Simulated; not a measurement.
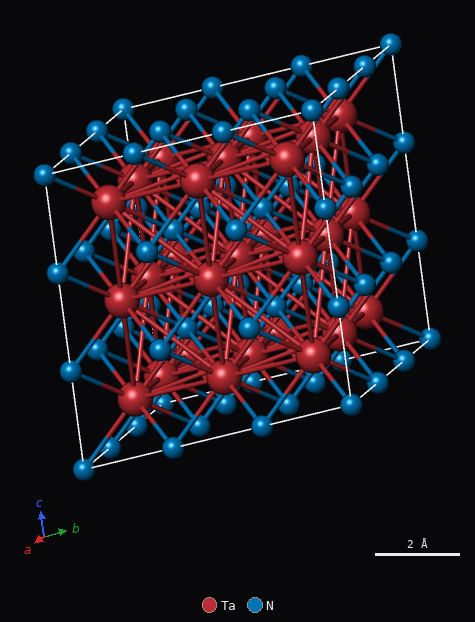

*The structure (ball-and-stick view of the cell of the calculation, seen slightly off an axis). An atom can appear more than once, as a periodic image.*

**Single-point calculation of TaN (part 1 of 2)**

TaN (54 atoms in the cell), computed with DFT PBE, scalar-relativistic, plane waves, PAW, no spin polarisation.

The structure derives from an entry of the Crystallography Open Database.

## The input
```yaml
crystal:
  lattice:
    - [0.0, 6.537, 6.537]
    - [6.537, 0.0, 6.537]
    - [6.537, 6.537, 0.0]
  atoms:
    - { symbol: Ta, position: [0.166667, 0.166667, 0.166667] }
    - { symbol: Ta, position: [0.166667, 0.166667, 0.5] }
    - { symbol: Ta, position: [0.166667, 0.166667, 0.833333] }
    - { symbol: Ta, position: [0.166667, 0.5, 0.166667] }
    - { symbol: Ta, position: [0.166667, 0.5, 0.5] }
    - { symbol: Ta, position: [0.166667, 0.5, 0.833333] }
    - { symbol: Ta, position: [0.166667, 0.833333, 0.166667] }
    - { symbol: Ta, position: [0.166667, 0.833333, 0.5] }
    - { symbol: Ta, position: [0.166667, 0.833333, 0.833333] }
    - { symbol: Ta, position: [0.5, 0.166667, 0.166667] }
    - { symbol: Ta, position: [0.5, 0.166667, 0.5] }
    - { symbol: Ta, position: [0.5, 0.166667, 0.833333] }
    - { symbol: Ta, position: [0.5, 0.5, 0.166667] }
    - { symbol: Ta, position: [0.5, 0.5, 0.5] }
    - { symbol: Ta, position: [0.5, 0.5, 0.833333] }
    - { symbol: Ta, position: [0.5, 0.833333, 0.166667] }
    - { symbol: Ta, position: [0.5, 0.833333, 0.5] }
    - { symbol: Ta, position: [0.5, 0.833333, 0.833333] }
    - { symbol: Ta, position: [0.833333, 0.166667, 0.166667] }
    - { symbol: Ta, position: [0.833333, 0.166667, 0.5] }
    - { symbol: Ta, position: [0.833333, 0.166667, 0.833333] }
    - { symbol: Ta, position: [0.833333, 0.5, 0.166667] }
    - { symbol: Ta, position: [0.833333, 0.5, 0.5] }
    - { symbol: Ta, position: [0.833333, 0.5, 0.833333] }
    - { symbol: Ta, position: [0.833333, 0.833333, 0.166667] }
    - { symbol: Ta, position: [0.833333, 0.833333, 0.5] }
    - { symbol: Ta, position: [0.833333, 0.833333, 0.833333] }
    - { symbol: "N", position: [0.0, 0.0, 0.0] }
    - { symbol: "N", position: [0.0, 0.0, 0.333333] }
    - { symbol: "N", position: [0.0, 0.0, 0.666667] }
    - { symbol: "N", position: [0.0, 0.333333, 0.0] }
    - { symbol: "N", position: [0.0, 0.333333, 0.333333] }
    - { symbol: "N", position: [0.0, 0.333333, 0.666667] }
    - { symbol: "N", position: [0.0, 0.666667, 0.0] }
    - { symbol: "N", position: [0.0, 0.666667, 0.333333] }
    - { symbol: "N", position: [0.0, 0.666667, 0.666667] }
    - { symbol: "N", position: [0.333333, 0.0, 0.0] }
    - { symbol: "N", position: [0.333333, 0.0, 0.333333] }
    - { symbol: "N", position: [0.333333, 0.0, 0.666667] }
    - { symbol: "N", position: [0.333333, 0.333333, 0.0] }
    - { symbol: "N", position: [0.333333, 0.333333, 0.333333] }
    - { symbol: "N", position: [0.333333, 0.333333, 0.666667] }
    - { symbol: "N", position: [0.333333, 0.666667, 0.0] }
    - { symbol: "N", position: [0.333333, 0.666667, 0.333333] }
    - { symbol: "N", position: [0.333333, 0.666667, 0.666667] }
    - { symbol: "N", position: [0.666667, 0.0, 0.0] }
    - { symbol: "N", position: [0.666667, 0.0, 0.333333] }
    - { symbol: "N", position: [0.666667, 0.0, 0.666667] }
    - { symbol: "N", position: [0.666667, 0.333333, 0.0] }
    - { symbol: "N", position: [0.666667, 0.333333, 0.333333] }
    - { symbol: "N", position: [0.666667, 0.333333, 0.666667] }
    - { symbol: "N", position: [0.666667, 0.666667, 0.0] }
    - { symbol: "N", position: [0.666667, 0.666667, 0.333333] }
    - { symbol: "N", position: [0.666667, 0.666667, 0.666667] }
basis:
  ecutwfc: 420
  fft_grid_basis: typed
kpoints:
  mp_grid: { grid: [2, 2, 2] }
hamiltonian:
  xc: pbe
  pseudopotentials: { kind: paw }
scf:
  occupations: { method: gaussian, width: 0.05 }
output:
  forces: true
  stress: false
  eigenvalues: true
  bader: false
  write_density: true
  volumetric_format: npy
```

Run as:
```bash
dft run input.yaml --threads 8 --pin off --max-ram 16384MiB --backend cpu --events-out ev --progress --plain --runs-dir out
```

## What the program printed
```
Warning: the atoms were moved onto the symmetric positions of the space group found under crystal.symmetry.tolerance 1.0e-5 (fractional; no operation is sought that the atoms, as they stand in a round, miss by more than twice it, and no atom is moved by as much as it), and the run uses the moved positions. Before a round's move an operation carried an atom to 1.51e-5 Å from where it should land, the largest such distance. Atom 0 (counting from 0) moved farthest, by 7.55e-6 Å; the longest move in fractions of the cell, of whichever atom, is 0.05 of the tolerance, in 1 round. To run the atoms as typed, lower crystal.symmetry.tolerance until the operations that they miss are no longer found, or set crystal.symmetry.detect: false (a key that needs symmetry detection or time reversal refuses this as the deck is read). The positions used, in the order of the run's atom list: position: [0.16666666666666669, 0.16666666666666669, 0.16666666666666669]; position: [0.16666666666666669, 0.16666666666666669, 0.5]; position: [0.16666666666666669, 0.16666666666666669, 0.8333333333333334]; position: [0.16666666666666669, 0.5, 0.16666666666666669]; position: [0.16666666666666669, 0.5, 0.5]; position: [0.16666666666666669, 0.5, 0.8333333333333334]; position: [0.16666666666666669, 0.8333333333333334, 0.16666666666666669]; position: [0.16666666666666669, 0.8333333333333334, 0.5]; position: [0.16666666666666669, 0.8333333333333334, 0.8333333333333334]; position: [0.5, 0.16666666666666669, 0.16666666666666669]; position: [0.5, 0.16666666666666669, 0.5]; position: [0.5, 0.16666666666666669, 0.8333333333333334]; position: [0.5, 0.5, 0.16666666666666669]; position: [0.5, 0.5, 0.5]; position: [0.5, 0.5, 0.8333333333333334]; position: [0.5, 0.8333333333333334, 0.16666666666666669]; position: [0.5, 0.8333333333333334, 0.5]; position: [0.5, 0.8333333333333334, 0.8333333333333334]; position: [0.8333333333333334, 0.16666666666666669, 0.16666666666666669]; position: [0.8333333333333334, 0.16666666666666669, 0.5]; position: [0.8333333333333334, 0.16666666666666669, 0.8333333333333334]; position: [0.8333333333333334, 0.5, 0.16666666666666669]; position: [0.8333333333333334, 0.5, 0.5]; position: [0.8333333333333334, 0.5, 0.8333333333333334]; position: [0.8333333333333334, 0.8333333333333334, 0.16666666666666669]; position: [0.8333333333333334, 0.8333333333333334, 0.5]; position: [0.8333333333333334, 0.8333333333333334, 0.8333333333333334]; position: [0.0, 0.0, 0.0]; position: [0.0, 0.0, 0.3333333333333333]; position: [0.0, 0.0, 0.6666666666666666]; position: [0.0, 0.3333333333333333, 0.0]; position: [0.0, 0.3333333333333333, 0.3333333333333333]; position: [0.0, 0.3333333333333333, 0.6666666666666666]; position: [0.0, 0.6666666666666666, 0.0]; position: [0.0, 0.6666666666666666, 0.3333333333333333]; position: [0.0, 0.6666666666666666, 0.6666666666666666]; position: [0.3333333333333333, 0.0, 0.0]; position: [0.3333333333333333, 0.0, 0.3333333333333333]; position: [0.3333333333333333, 0.0, 0.6666666666666666]; position: [0.3333333333333333, 0.3333333333333333, 0.0]; position: [0.3333333333333333, 0.3333333333333333, 0.3333333333333333]; position: [0.3333333333333333, 0.3333333333333333, 0.6666666666666666]; position: [0.3333333333333333, 0.6666666666666666, 0.0]; position: [0.3333333333333333, 0.6666666666666666, 0.3333333333333333]; position: [0.3333333333333333, 0.6666666666666666, 0.6666666666666666]; position: [0.6666666666666666, 0.0, 0.0]; position: [0.6666666666666666, 0.0, 0.3333333333333333]; position: [0.6666666666666666, 0.0, 0.6666666666666666]; position: [0.6666666666666666, 0.3333333333333333, 0.0]; position: [0.6666666666666666, 0.3333333333333333, 0.3333333333333333]; position: [0.6666666666666666, 0.3333333333333333, 0.6666666666666666]; position: [0.6666666666666666, 0.6666666666666666, 0.0]; position: [0.6666666666666666, 0.6666666666666666, 0.3333333333333333]; position: [0.6666666666666666, 0.6666666666666666, 0.6666666666666666];
Engine: dft, x86_64-unknown-linux-gnu
Pseudopotentials: kind: paw
Pseudopotential: Ta, paw, valence charge 13, recommended cutoff 420 eV (normal), Ta.paw
Pseudopotential: N, paw, valence charge 5, recommended cutoff 420 eV (normal), N.paw
Functional definition: PBE
  parameter kappa = 0.804
  parameter beta = 0.06672455060314922
  exchange = pbe_x(kappa = kappa, mu = beta*pi^2/3)
  correlation = pbe_c(beta = beta)
Crystal: 54 atoms, lattice volume = 558.683 Å³
Basis set: ecut = 420 eV, 10969 PW (Γ), exchange–correlation on 128×128×128 points (8 copies of the dense FFT grid, shifted against one another)
Bands: 297, of which v1, the nominal top of the filled ones, is band 243 counted from 1 (242 counted from 0)
Symmetry: 1296 space group operations
Space group: Fm-3m (ITA 225), of the structure as read, at distance tolerance 8.2e-5 Å
k-points: 3 of 8
Non-local potential: Ta, projectors of the file, l = 0: 3, l = 1: 2, l = 2: 2, l = 3: 1
Non-local potential: N, projectors of the file, l = 0: 2, l = 1: 2, l = 2: 1
PAW form: soft (Blöchl's): semilocal exchange-correlation on the pseudo side does not see the compensation charge
PAW one-centre angular grid: Ta, 590 points (default); XC on 64 Gauss nodes
PAW one-centre angular grid: N, 110 points (default); XC on 64 Gauss nodes
Initial density: superposition of atomic densities (neutral atoms: chi_scale 0, normalization atom), corrected by the library's trained network
Initial wavefunctions: pseudopotential atomic-orbital guess
Functional: x = pbe(κ = 0.804, μ = 0.2195149727645171), c = pbe(β = 0.06672455060314922)
SCF iter   1: F=—  HF=-278581.065736 eV  |F-HF|=—  |Δ(HF+E_count)|=         —  Δρ=1.60e-3  dr2=5.85e-3  ethr=1.77e-3  ⟨swp⟩=6.0  Hψ=3285  notcnv=0  defer=31
preconditioner: auto → Resta (q_TF=auto, 2.666 Å⁻¹)  ε∞=7.9  [insulator: Δε(μ)=0.150 eV  Ē_g=9.833 eV  σ=0.050 eV  W_gap=0.53  n_scr=168 (ndim 8)  ℏωp=25.8 eV  f_vac=0.000  D(μ)=47.75/eV (n_scr^D=536)  ε∞_Penn≈7.9]
SCF iter   2: F=—  HF=-278581.062285 eV  |F-HF|=—  |Δ(HF+E_count)|=   3.45e-3  Δρ=9.52e-4  dr2=1.83e-3  ethr=1.20e-6  ⟨swp⟩=3.0  Hψ=1772  notcnv=0  defer=47
SCF iter   3: F=—  HF=-278581.065845 eV  |F-HF|=—  |Δ(HF+E_count)|=   3.56e-3  Δρ=2.14e-4  dr2=2.14e-4  ethr=3.77e-7  ⟨swp⟩=2.0  Hψ=1105  notcnv=0  defer=14
automatic band count: iteration 3 solves 281 bands in place of 297: the levels show a gap, and the empty bands left out lie too high to hold charge; the band table lists the bands solved (type scf.n_extra_bands for more)
SCF iter   4: F=—  HF=-278581.065621 eV  |F-HF|=—  |Δ(HF+E_count)|=   2.24e-4  Δρ=7.48e-5  dr2=1.71e-5  ethr=4.41e-8  ⟨swp⟩=2.0  Hψ=1120  notcnv=0  defer=14
SCF iter   5: F=—  HF=-278581.066665 eV  |F-HF|=—  |Δ(HF+E_count)|=   1.04e-3  Δρ=1.33e-5  dr2=7.40e-7  ethr=3.52e-9  ⟨swp⟩=2.0  Hψ=1186  notcnv=0  defer=14
SCF iter   6: F=-278581.066665 eV  HF=-278581.066665 eV  |F-HF|=3.10e-8  |Δ(HF+E_count)|=   8.95e-8  Δρ=3.35e-6  dr2=3.96e-8  ethr=2.06e-11  ⟨swp⟩=9.3  Hψ=3153  notcnv=0
SCF 1 converged in 6 iterations: F = -278581.066665 eV  dr2 = 3.96e-8
  greatest PAW one-centre occupation: 0.999 electrons in one spin orbital (limit 2), on the Ta atom at site 26 (counted from 0), in its partial waves of l = 0
```

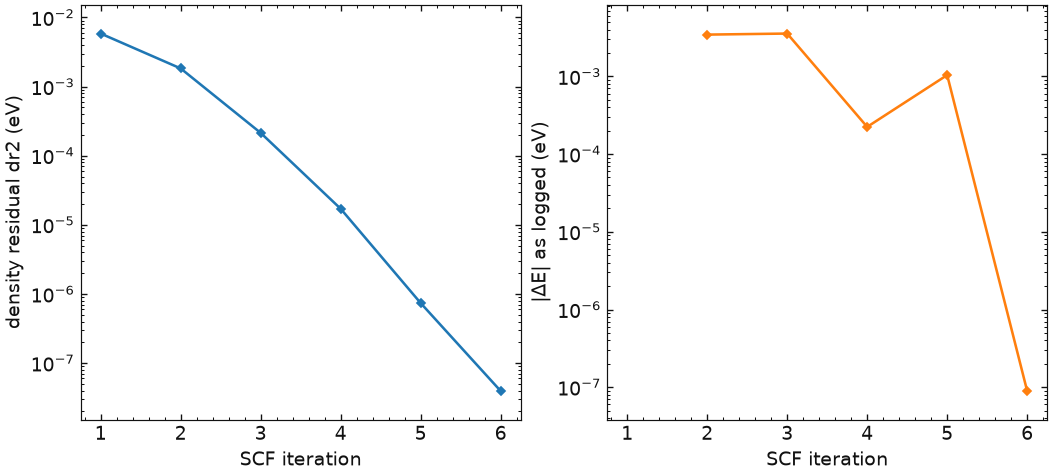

*Convergence of the self-consistent field: density residual dr2 and size of the energy change against the SCF iteration.*

The residual falls at every step.

```
SCF converged after 6 iterations
Free energy (F): -278581.066665 eV
Harris-Foulkes:  -278581.066665 eV  (|F-HF|=3.10e-8)
Internal energy: -278581.007043 eV  (E = F + TS)
E sigma→0 (E₀):  -278581.036854 eV
Entropy (-TS):   -0.059623 eV (-1.104 meV/atom)
Fermi energy:    22.418574 eV
--- Per-component energies (eV) ---
  E_band       = -907.895877
  E_kinetic    = 13598.176104
  E_local      = -15245.626275  (includes V_loc(G=0)·N_el)
  E_nonlocal   = 1631.371949
  E_hartree    = 5181.377577
  E_xc         = -7583.858182
  E_vxc        = -7658.676652  (∫ρ·V_xc dr)
  E_paw        = -230167.400052  (= ΣΔE_a)
  E_vpaw       = -3595.894172  (= ΣTr[D̂ρ^β])
  E_aug_tail   = 0.006624  (compensation charges beyond the density's cutoff)
  E_ewald      = -45995.054787
  E_smearing   = -0.059623  (= −TS)
  E_closure    = -0.000000  (closes the sum)
  Σ components = -278581.066665   (vs F -278581.066665, Δ=0.00e0)
```

The run behind this (54 atoms in its input) took 4.8 s of wall time on 8 threads of AMD EPYC 7R43 (Zen 3), with a peak memory of 2.5 GiB. The host was shared, so the time is rough. The program was a development build.
